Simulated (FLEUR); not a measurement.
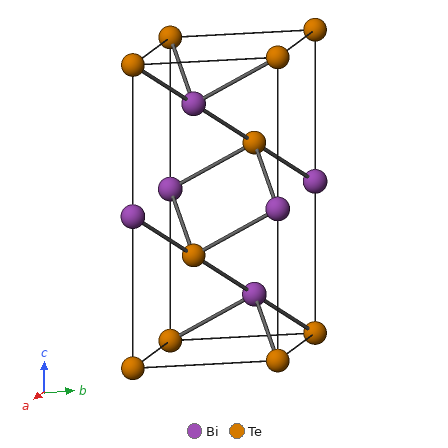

System: BiTe, space group R-3m (No. 166). The picture shows the conventional cell.

The given structure:
```xyz
2
Lattice="2.4227 1.3988 3.3173 -2.4227 1.3988 3.3173 0.0000 -2.7975 3.3173" Properties=species:S:1:pos:R:3 pbc="T T T"
Bi    0.0000    0.0000    4.9759
Te    0.0000    0.0000    0.0000
```

Computed with FLEUR MaX-R8.1 (later development tree): all-electron LAPW DFT, no spin polarisation; energies at scaled volumes of the given cell, shape and fractions fixed, counted from the fit's minimum, third-order Birch-Murnaghan fit. Level: SCAN.

- k mesh: 7×7×7
- occupations: Fermi–Dirac
- smearing width: 0.05 eV
- potentials: all electron
- program settings: basis FLAPW, kmax 4.1 1/bohr

Predict the energy against volume. The volume takes the values 31.70, 32.38, 33.72, 35.07, 35.75 Å³/atom.

A third-order Birch–Murnaghan fit gives V0 = 32.61 Å³/atom, B0 = 52.2 GPa and B′ = 5.3. The energy is 4.40 meV/atom at volume 31.70 Å³/atom and 40.47 meV/atom at 35.75 Å³/atom; the lowest computed point is at volume 32.38 Å³/atom (0.31 meV/atom).

```json
{"volume (Å³/atom)": "31.70", "energy (meV/atom)": "4.40"}
{"volume (Å³/atom)": "32.38", "energy (meV/atom)": "0.31"}
{"volume (Å³/atom)": "33.72", "energy (meV/atom)": "5.73"}
{"volume (Å³/atom)": "35.07", "energy (meV/atom)": "25.99"}
{"volume (Å³/atom)": "35.75", "energy (meV/atom)": "40.47"}
```

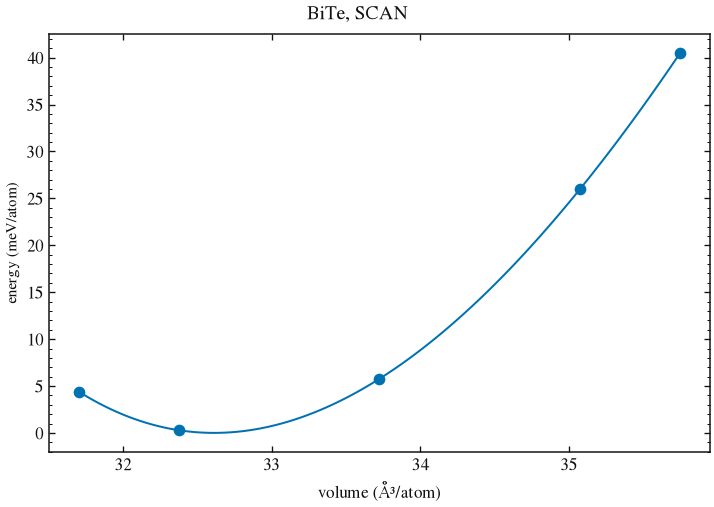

Limits of the calculation: spin-orbit coupling left out, heavy elements; shape and atomic fractions are frozen while scaling, which makes layered, chain and framework solids too stiff.
